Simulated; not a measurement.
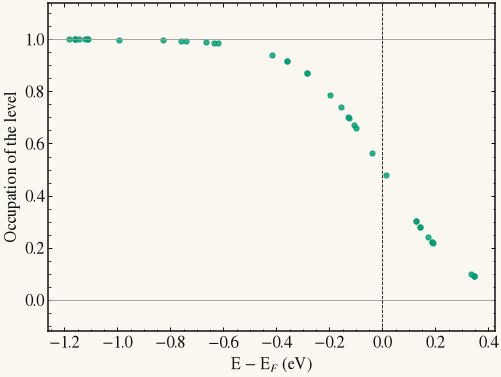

Occupations of the one-electron levels of the k mesh against their energy, from a run on LiLaO3, space group Pm-3m, 5 atoms in the cell, with the program.

### Name the smearing function and its width.

Fermi-Dirac smearing with a width of 0.15 eV. The occupations stay between 0 and 1 and have long exponential tails; the slope at the Fermi level is 1/(4 × width).

The run behind this (5 atoms in its input) took 0.75 s on one thread of Intel Xeon Platinum 8488C (Sapphire Rapids). The host was shared, and the program was a development build.
